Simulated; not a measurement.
# LiBH4 (P6_3mc): the gap up the ladder of methods, part 2 of 2

Aim: the gap of LiBH4 (P6_3mc) at several levels of theory on one structure, with the time that each takes.

Density functionals, hybrids and G0W0, plane waves, PAW. Known limits of the many-body steps: finite bands, screening cutoff and k mesh; no spin-orbit coupling in G0W0.

So far. Step 5 (HSE06 on the 6×6×2 mesh): Over mesh and listed points the gap is 8.052 eV, from k = Γ to k = (0.000, -0.500, 0.250). The least direct gap found is 8.256 eV, at k = Γ. On the 6×6×2 mesh alone the same run gives 8.079 eV, so that mesh misses an edge of HSE06: 8.079 − 8.052 = +0.027 eV. HSE06 against PBE: 8.052 − 6.798 = +1.254 eV. The runs also differ in mesh (6×6×4 and 6×6×2), so how much of this comes from the functional alone is not known.

In doubt: masses and optical values from hybrid runs of this build are listed as unsure (step 9), which bears on the screening that GW takes from such a start.

## 7. DDH-PBE0 on the 6×6×2 mesh

The input asks for a share of exact exchange of one over the crystal's ε∞, which the program works out first.

This step: DFT, dielectric-dependent PBE0 (fraction 1/eps_inf of PBE), plane waves, PAW.

File input.yaml:

```yaml
crystal:
  lattice:
    - [4.2027826574, 0.0, 0.0]
    - [-2.1013913287, 3.6397165479, 0.0]
    - [0.0, 0.0, 7.42011763]
  atoms:
    - { symbol: Li, position: [0.33333333, 0.66666667, 0.11395377] }
    - { symbol: Li, position: [0.66666667, 0.33333333, 0.61395377] }
    - { symbol: B, position: [0.33333333, 0.66666667, 0.53559728] }
    - { symbol: B, position: [0.66666667, 0.33333333, 0.03559728] }
    - { symbol: H, position: [0.33333333, 0.66666667, 0.3712784] }
    - { symbol: H, position: [0.66666667, 0.33333333, 0.8712784] }
    - { symbol: H, position: [0.17516141, 0.35032282, 0.59138218] }
    - { symbol: H, position: [0.64967718, 0.82483859, 0.59138218] }
    - { symbol: H, position: [0.17516141, 0.82483859, 0.59138218] }
    - { symbol: H, position: [0.82483859, 0.64967718, 0.09138218] }
    - { symbol: H, position: [0.35032282, 0.17516141, 0.09138218] }
    - { symbol: H, position: [0.82483859, 0.17516141, 0.09138218] }
  host: atoms
kpoints:
  mp_grid: { grid: [6, 6, 2] }
  band_path:
    path:
      - [0.0, 0.0, 0.0]
      - [0.5, 0.0, 0.0]
      - [0.3333333333, 0.3333333333, 0.0]
      - [0.0, 0.0, 0.5]
      - [0.5, 0.0, 0.5]
      - [0.3333333333, 0.3333333333, 0.5]
      - [0.0, -0.5, 0.25]
    npoints: 1
hamiltonian:
  xc:
    exchange: pbe
    correlation: pbe
    exx: { coeff: inverse_dielectric }
scf:
  occupations: { method: fixed }
  n_extra_bands: 8
output:
  forces: true
  stress: true
  eigenvalues: true
```

The run is started by

```
$ dft run input.yaml --threads 3 --pin off --max-ram 64512MiB --backend cuda --events-out ev --progress --plain --runs-dir out --devices 1 --max-vram 24GiB  # rebuilt from the run's record
```

Numbers of over 12 decimals in the logs are rounded to 6 here.

The program printed:

```text
[...]
the fraction of exact exchange is that of a crystal of Li2B2H8
GPUs: using 1 of 1 available (devices: 1).
[...]
a weight of exact exchange comes from the crystal, and the text's number only plans the run
Solving k-mesh 6×6×4 for the fraction of exact exchange
[...]
--- Band table (eV; the first three rows and the last of 14) ---
  k-point 0: bands = [... 6 lower, -5.1622, -5.1622, -5.1433, -5.1433, 5.2785, 5.9200, 6.7989, 6.8796, ... 4 higher]
  k-point 1: bands = [... 6 lower, -5.1523, -5.1523, -5.1523, -5.1523, 5.7900, 5.7900, 6.9436, 6.9436, ... 4 higher]
  k-point 2: bands = [... 6 lower, -5.6217, -5.3630, -5.3611, -5.2238, 5.5983, 5.9074, 6.7598, 6.9544, ... 4 higher]
  k-point 13: bands = [... 6 lower, -6.3831, -6.3831, -5.4830, -5.4830, 6.0715, 6.0715, 6.9276, 6.9276, ... 4 higher]
[key lines of the parts left out:]
Free energy (F): -853.508817 eV
Fermi energy:    -5.143260 eV
P = ⅓ Tr σ = -1.2512 GPa (-12.512 kbar)
```

Elapsed: 30 s, on 1 × NVIDIA H100 80GB HBM3 (shared by 3 runs) with 3 threads of AMD EPYC 7R13 (Zen 3), shared host; peak memory 2 GiB; 50 s of CPU time.

Numbers from this step:

| Property | Result |
| --- | --- |
| gap | 10.17 eV |
| valence top at | Γ |
| conduction bottom at | k = (0.000, -0.500, 0.250) |
| least direct gap | 10.42 eV |
| exact-exchange fraction | 0.4183 |

Over mesh and listed points the gap is 10.169 eV, from k = Γ to k = (0.000, -0.500, 0.250). The least direct gap found is 10.422 eV, at k = Γ. On the 6×6×2 mesh alone the same run gives 10.194 eV, so that mesh misses an edge of DDH-PBE0: 10.194 − 10.169 = +0.025 eV. DDH-PBE0 against PBE0: 10.169 − 8.804 = +1.365 eV, with the same mesh, files and cutoff, and both edges at the same k points. The program's warnings for this run: stress exchange threshold loose; stress scf threshold loose.

## 8. G0W0@PBE, 6×6×2 mesh, 473 empty bands, screening to 150 eV

G0W0 replaces the xc potential by a self-energy built once from the orbitals of the start. Levels are corrected in the window of bands that the input names, at points of the mesh.

This step: G0W0 on PBE, plane waves, PAW.

Changes to input.yaml since step 7:

```diff
@@ -18,26 +18,13 @@
     - { symbol: H, position: [0.82483859, 0.17516141, 0.09138218] }
-  host: atoms
 kpoints:
   mp_grid: { grid: [6, 6, 2] }
-  band_path:
-    path:
-      - [0.0, 0.0, 0.0]
-      - [0.5, 0.0, 0.0]
-      - [0.3333333333, 0.3333333333, 0.0]
-      - [0.0, 0.0, 0.5]
-      - [0.5, 0.0, 0.5]
-      - [0.3333333333, 0.3333333333, 0.5]
-      - [0.0, -0.5, 0.25]
-    npoints: 1
 hamiltonian:
-  xc:
-    exchange: pbe
-    correlation: pbe
-    exx: { coeff: inverse_dielectric }
+  xc: pbe
 scf:
   occupations: { method: fixed }
-  n_extra_bands: 8
-output:
-  forces: true
-  stress: true
-  eigenvalues: true
+gw:
+  n_empty_bands: 473
+  ecut_chi: 150.0
+  qp_bands: [v4, c4]
+  qp_kpoints: band_edges
+  screening: { model: contour_deformation }
```

The program printed:

```text
GPUs: using 1 of 1 available (devices: 1).
[...]
GPU FFT provider: cuFFT
GPU libraries: cuBLAS 13.8.2, cuFFT 12.4.0, cuSOLVER 12.3.4
Crystal: 12 atoms, lattice volume = 113.505 Å³
Basis set: ecut = 420 eV, 2191 PW (Γ)
Bands: 22, of which v1, the nominal top of the filled ones, is band 10 counted from 1 (9 counted from 0)
Symmetry: 12 space group operations
[...]
k-points: 14 of 72
[...]
0    14      5.4454    -3.7017    -3.3878    -8.3007  0.8474     6.6691     6.6565  root
[...]
13    11      4.8545    -2.8191    -3.1455    -6.8184  0.8540     5.7144     5.7083  root
    13    12      4.8545    -2.8191    -3.1455    -6.8184  0.8540     5.7144     5.7083  root
    13    13      5.6554    -3.2069    -3.3268    -7.4501  0.8468     6.5793     6.5718  root
    13    14      5.6554    -3.2069    -3.3268    -7.4501  0.8468     6.5793     6.5718  root
[key lines of the parts left out:]
SCF converged after 6 iterations
Free energy (F): -851.888757 eV
Fermi energy:    -2.924752 eV
```

Elapsed: 22 s, on 1 × NVIDIA H100 80GB HBM3 (shared by 3 runs) with 3 threads; peak memory 1.8 GiB; 31 s of CPU time.

This step gave:

```yaml
bands_summed: 483
rpa_eps_infinity_on_this_mesh_eigenvalues: 2.135, 2.267, 2.267
plane_waves_in_the_screening_matrix: 489
g0w0_gap_over_the_corrected_points: 9.740 eV
k_of_the_valence_top: 0, 0, 0
k_of_the_conduction_bottom: 0, -0.5, 0
starting_gap_on_the_mesh: 6.831 eV
z_at_the_valence_top: 0.8040
z_at_the_conduction_bottom: 0.8555
least_direct_g0w0_gap_over_the_corrected_points: 9.971 eV
```

Over all 14 irreducible mesh points the G0W0 gap is 9.740 eV, from k = Γ to k = (0.000, -0.500, 0.000). The PBE gap of this run on the mesh is 6.831 eV. The two states that bound the G0W0 gap lie that far apart at the start, so the correction of the gap is 9.740 − 6.831 = +2.909 eV.

## 9. G0W0@HSE06, 6×6×2 mesh, 473 empty bands, screening to 150 eV

This step: G0W0 on HSE06, plane waves, PAW.

Changes to input.yaml since step 8:

```diff
@@ -21,3 +21,3 @@
 hamiltonian:
-  xc: pbe
+  xc: hse06
 scf:
```

The program printed:

```text
GPUs: using 1 of 1 available (devices: 1).
[...]
GPU FFT provider: cuFFT
GPU libraries: cuBLAS 13.8.2, cuFFT 12.4.0, cuSOLVER 12.3.4
Crystal: 12 atoms, lattice volume = 113.505 Å³
Basis set: ecut = 420 eV, 2191 PW (Γ)
Bands: 22, of which v1, the nominal top of the filled ones, is band 10 counted from 1 (9 counted from 0)
Symmetry: 12 space group operations
[...]
k-points: 14 of 72
[...]
0    13      5.8610    -3.5910    -3.1535    -7.6510  0.8680     6.7727     6.7675  root
     0    14      5.9352    -3.5968    -3.1290    -7.7036  0.8686     6.9190     6.9129  root
[...]
13    11      5.2249    -2.6729    -2.8991    -6.2491  0.8749     5.9049     5.9020  root
    13    12      5.2249    -2.6729    -2.8991    -6.2491  0.8749     5.9049     5.9020  root
    13    13      6.0591    -2.9494    -3.0349    -6.6805  0.8696     6.7584     6.7552  root
    13    14      6.0591    -2.9494    -3.0349    -6.6805  0.8696     6.7584     6.7552  root
[key lines of the parts left out:]
Free energy (F): -852.621891 eV
Fermi energy:    -3.843957 eV
```

Wall time 43 s (1 × NVIDIA H100 80GB HBM3 (shared by 3 runs) with 3 threads); peak memory 2.1 GiB.

Numbers from this step:

| Quantity | Value |
| --- | --- |
| bands summed | 483 |
| RPA ε∞ on this mesh (eigenvalues) | 1.974, 2.075, 2.075 |
| plane waves in the screening matrix | 489 |
| G0W0 gap over the corrected points | 10.32 eV |
| k of the valence top | 0, 0, 0 |
| k of the conduction bottom | 0, -0.5, 0 |
| starting gap on the mesh | 8.079 eV |
| Z at the valence top | 0.8306 |
| Z at the conduction bottom | 0.8762 |
| least direct G0W0 gap over the corrected points | 10.58 eV |

Over all 14 irreducible mesh points the G0W0 gap is 10.317 eV, from k = Γ to k = (0.000, -0.500, 0.000). The HSE06 gap of this run on the mesh is 8.079 eV. The two states that bound the G0W0 gap lie that far apart at the start, so the correction of the gap is 10.317 − 8.079 = +2.238 eV. G0W0@HSE06 against G0W0@PBE with 483 bands: 10.317 − 9.740 = +0.577 eV, with the same mesh, files and cutoffs, and both edges at the same k points.

## 10. G0W0@LDA, 6×6×2 mesh, 473 empty bands, screening to 150 eV

This step: G0W0 on LDA, plane waves, PAW.

Changes to input.yaml since step 9:

```diff
@@ -21,3 +21,3 @@
 hamiltonian:
-  xc: hse06
+  xc: lda
 scf:
```

The program printed:

```text
GPUs: using 1 of 1 available (devices: 1).
[...]
GPU FFT provider: cuFFT
GPU libraries: cuBLAS 13.8.2, cuFFT 12.4.0, cuSOLVER 12.3.4
Crystal: 12 atoms, lattice volume = 113.505 Å³
Basis set: ecut = 420 eV, 2191 PW (Γ)
Bands: 22, of which v1, the nominal top of the filled ones, is band 10 counted from 1 (9 counted from 0)
Symmetry: 12 space group operations
[...]
k-points: 14 of 72
[...]
0    14      5.0103    -3.7072    -3.5210    -8.6209  0.8408     6.4212     6.4029  root
[...]
13    11      4.3096    -2.8332    -3.2928    -7.2802  0.8471     5.4764     5.4639  root
    13    12      4.3096    -2.8332    -3.2928    -7.2802  0.8471     5.4764     5.4639  root
    13    13      5.1057    -3.1717    -3.4535    -7.8100  0.8405     6.3045     6.2906  root
    13    14      5.1057    -3.1717    -3.4535    -7.8100  0.8405     6.3045     6.2906  root
[key lines of the parts left out:]
SCF converged after 6 iterations
Free energy (F): -831.083074 eV
Fermi energy:    -3.016120 eV
```

The job ended after 14 s (1 × NVIDIA H100 80GB HBM3 (shared by 3 runs) with 3 threads; peak memory 1.8 GiB; 23 s of CPU time).

This step gave:

* bands summed: 483
* RPA ε∞ on this mesh (eigenvalues): 2.251, 2.393, 2.393
* plane waves in the screening matrix: 489
* G0W0 gap over the corrected points: 9.481 eV
* k of the valence top: 0, 0, 0
* k of the conduction bottom: 0, -0.5, 0
* starting gap on the mesh: 6.400 eV
* Z at the valence top: 0.7973
* Z at the conduction bottom: 0.8493
* least direct G0W0 gap over the corrected points: 9.708 eV

Over all 14 irreducible mesh points the G0W0 gap is 9.481 eV, from k = Γ to k = (0.000, -0.500, 0.000). The LDA gap of this run on the mesh is 6.400 eV. The two states that bound the G0W0 gap lie that far apart at the start, so the correction of the gap is 9.481 − 6.400 = +3.081 eV. G0W0@LDA against G0W0@HSE06 with 483 bands: 9.481 − 10.317 = −0.836 eV, with the same mesh, files and cutoffs, and both edges at the same k points.

## 11. Gap and time by level

Each gap is the least one over the points named; times are wall times on shared hosts, not benchmarks. A G0W0 time includes the run's own self-consistent start. Runs with listed points see these and the mesh alone, so an edge that moves elsewhere is missed. Rows marked * are further runs, not shown as steps, whose inputs differ from the G0W0 step on the same start in the columns given; solver thresholds can differ too.

```
     level   mesh       files, cutoff  bands summed, screening                          points  gap (eV)  valence top       conduction bottom  least direct gap (eV)   time
       LDA  6×6×4  soft_2 PAW, 420 eV                        -          mesh and listed points     6.355            Γ  (0.000, -0.500, 0.250)                  6.535  4.7 s
       PBE  6×6×4  soft_2 PAW, 420 eV                        -                   mesh and path     6.798            Γ  (0.000, -0.500, 0.250)                  6.929   10 s
    r2SCAN  6×6×4  soft_2 PAW, 500 eV                        -          mesh and listed points     7.233            Γ  (0.000, -0.500, 0.250)                  7.450  5.3 s
     HSE06  6×6×2  soft_2 PAW, 420 eV                        -          mesh and listed points     8.052            Γ  (0.000, -0.500, 0.250)                  8.256   25 s
      PBE0  6×6×2  soft_2 PAW, 420 eV                        -          mesh and listed points     8.804            Γ  (0.000, -0.500, 0.250)                  9.007   18 s
  DDH-PBE0  6×6×2  soft_2 PAW, 420 eV                        -          mesh and listed points    10.169            Γ  (0.000, -0.500, 0.250)                 10.422   30 s
 G0W0@PBE*  6×6×2  soft_2 PAW, 420 eV               177, 75 eV  all 14 irreducible mesh points     9.501            Γ  (0.000, -0.500, 0.000)                  9.766  7.7 s
  G0W0@PBE  6×6×2  soft_2 PAW, 420 eV              483, 150 eV  all 14 irreducible mesh points     9.740            Γ  (0.000, -0.500, 0.000)                  9.971   22 s
G0W0@HSE06  6×6×2  soft_2 PAW, 420 eV              483, 150 eV  all 14 irreducible mesh points    10.317            Γ  (0.000, -0.500, 0.000)                 10.582   43 s
  G0W0@LDA  6×6×2  soft_2 PAW, 420 eV              483, 150 eV  all 14 irreducible mesh points     9.481            Γ  (0.000, -0.500, 0.000)                  9.708   14 s
```

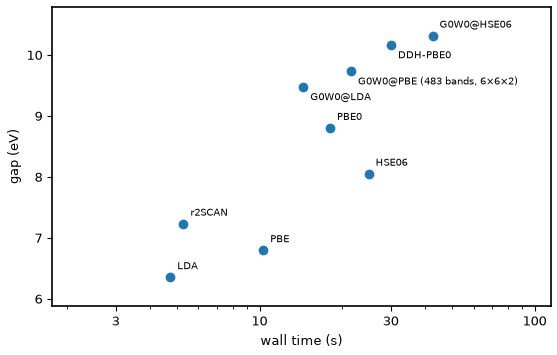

Gap against wall time for the runs shown as steps.

## 12. Results

| Item | Value |
| --- | --- |
| LDA, over mesh and listed points | 6.355 eV |
| PBE, over mesh and path | 6.798 eV |
| r2SCAN, over mesh and listed points | 7.233 eV |
| HSE06, over mesh and listed points | 8.052 eV |
| PBE0, over mesh and listed points | 8.804 eV |
| DDH-PBE0, over mesh and listed points | 10.169 eV |
| G0W0@PBE (483 bands, 6×6×2), over all 14 irreducible mesh points | 9.740 eV |
| G0W0@HSE06, over all 14 irreducible mesh points | 10.317 eV |
| G0W0@LDA, over all 14 irreducible mesh points | 9.481 eV |
| known limits | finite bands, screening cutoff and k mesh; no spin-orbit coupling in G0W0 |

What this shows: The rows run from 6.355 eV (LDA) to 10.317 eV (G0W0@HSE06). They differ in mesh, plane-wave cutoff, bands and screening cutoff of G0W0 and the points over which the gap was sought as well as in level, so only pairs that share these are like for like. PBE against LDA: 6.798 − 6.355 = +0.443 eV, with the same mesh, files and cutoff, and both edges at the same k points. PBE0 against HSE06: 8.804 − 8.052 = +0.752 eV, with the same mesh, files and cutoff, and both edges at the same k points. DDH-PBE0 against PBE0: 10.169 − 8.804 = +1.365 eV, with the same mesh, files and cutoff, and both edges at the same k points. G0W0@HSE06 against G0W0@PBE with 483 bands: 10.317 − 9.740 = +0.577 eV, with the same mesh, files and cutoffs, and both edges at the same k points. G0W0@LDA against G0W0@HSE06 with 483 bands: 9.481 − 10.317 = −0.836 eV, with the same mesh, files and cutoffs, and both edges at the same k points. The dielectric-dependent hybrid took 0.418 of exact exchange, against 0.25 in PBE0. G0W0@PBE (483 bands, 6×6×2) moves the gap of its own start on the mesh by 9.740 − 6.831 = +2.909 eV, between the same two levels. Over mesh and path, PBE puts the conduction bottom at k = (0.000, -0.500, 0.250), where no G0W0 correction was computed. The G0W0 gap over the whole zone is therefore not known from this run; at its settings it can only be equal to or under the 9.740 eV found, and no correction is carried over from another point. For the start itself the gap is 6.798 eV over mesh and path and 6.831 eV on the mesh of the G0W0 run, in runs that differ in mesh (6×6×4 and 6×6×2). G0W0@HSE06 moves the gap of its own start on the mesh by 10.317 − 8.079 = +2.238 eV, between the same two levels. Over mesh and listed points, HSE06 puts the conduction bottom at k = (0.000, -0.500, 0.250), where no G0W0 correction was computed. The G0W0 gap over the whole zone is therefore not known from this run; at its settings it can only be equal to or under the 10.317 eV found, and no correction is carried over from another point. For the start itself the gap is 8.052 eV over mesh and listed points and 8.079 eV on the mesh of the G0W0 run. G0W0@LDA moves the gap of its own start on the mesh by 9.481 − 6.400 = +3.081 eV, between the same two levels. Over mesh and listed points, LDA puts the conduction bottom at k = (0.000, -0.500, 0.250), where no G0W0 correction was computed. The G0W0 gap over the whole zone is therefore not known from this run; at its settings it can only be equal to or under the 9.481 eV found, and no correction is carried over from another point. For the start itself the gap is 6.355 eV over mesh and listed points and 6.400 eV on the mesh of the G0W0 run, in runs that differ in mesh (6×6×4 and 6×6×2). For G0W0@PBE: from 177 bands and 75 eV to 483 bands and 150 eV the gap moves by 9.740 − 9.501 = +0.239 eV; bands and screening cutoff rise together, so their parts are not told apart. Two runs can't test a law of convergence, so the limit is not known. The other G0W0 rows are shown at one basis each (483 bands), so their distance from the limit is not known here. The G0W0 runs are scalar-relativistic. No pair of G0W0 runs that differ in the mesh alone is shown (6×6×2 is a supercell whose nearest images lie 15 Å apart), so the error from the mesh is not known here. G0W0 is shown with one set of atomic data (soft_2 PAW), so the error from the files is not known here.

[Paths, hosts, dates, memory and timing lines, banners, echoed tables and standing remarks are left out of the program output.]

[Logs are printed without paths, hosts, clocks, repeated set-up lines and the standing remarks that a program may print on its own settings, such as how far it seeks lower states.]

[Runs of the session that timed out or met a known fault of the program may be left out.]

[Cells called generated may have been cut or substituted from an entry of the Crystallography Open Database or the Materials Project.]

[Hosts, paths, dates, database ids (printed as entryN), source tags and the programs' standing remarks are cut or masked in the printed files.]

[Where an RPA ε∞ is given, it is that of the G0W0 mesh and is not shown converged in it. Names of k-points follow the symmetry that the program found, which can be lower than the space group named. Band edges on a path are those of the sampled points; other points can move an edge, and change direct to indirect where valleys lie close.]

[Hybrid gaps are those of their k-mesh and are not shown converged in it.]
